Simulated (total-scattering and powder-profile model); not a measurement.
# Peak widths in the powder pattern of Ni₂Si: size and strain

Ni₂Si, orthorhombic, space group Pnma (No. 62); a = 4.990 Å, b = 3.720 Å and c = 7.030 Å. The lines were simulated for Cu Kα₁ radiation with everything equal but the crystallites: large ones, ones of 50 nm and 5 nm, and ones with a microstrain of 0.4 %. The left panel shows the shape that the simulation gives one line, without its neighbours; the right one shows the widths of all lines.

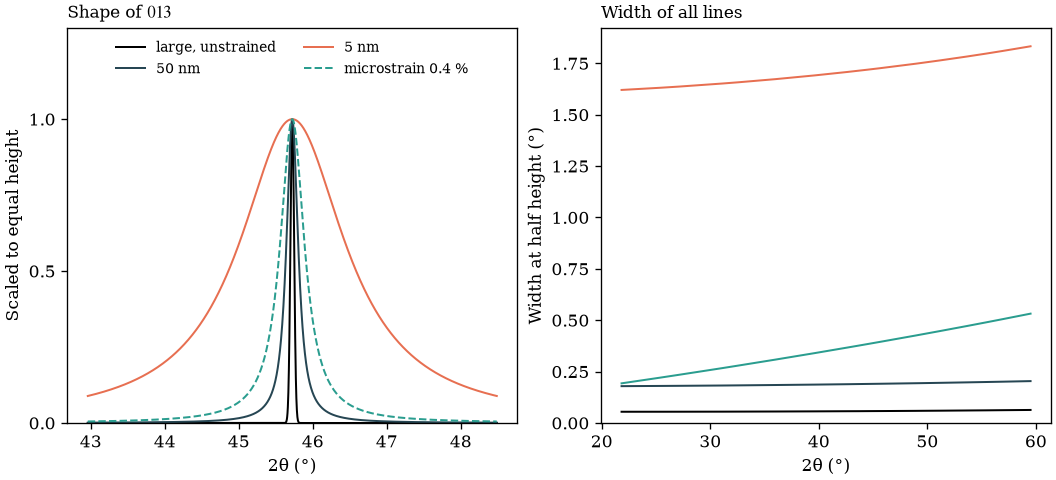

(013) at 45.7° is 0.058° wide for large, unstrained crystallites, which is the instrument's share, and 1.727° for crystallites of 5 nm. Scherrer's formula D = 0.9λ/(β cos θ), with the difference of 1.669° as β, gives 5.2 nm, close to the 5 nm put in. Microstrain, a spread of the lattice constants, broadens lines by 4ε tan θ and so acts most at high angles (0.193° to 0.532° wide over this range at 0.4 %), while the size broadens them by 1/cos θ, nearly evenly at low angles. That difference tells the two apart.
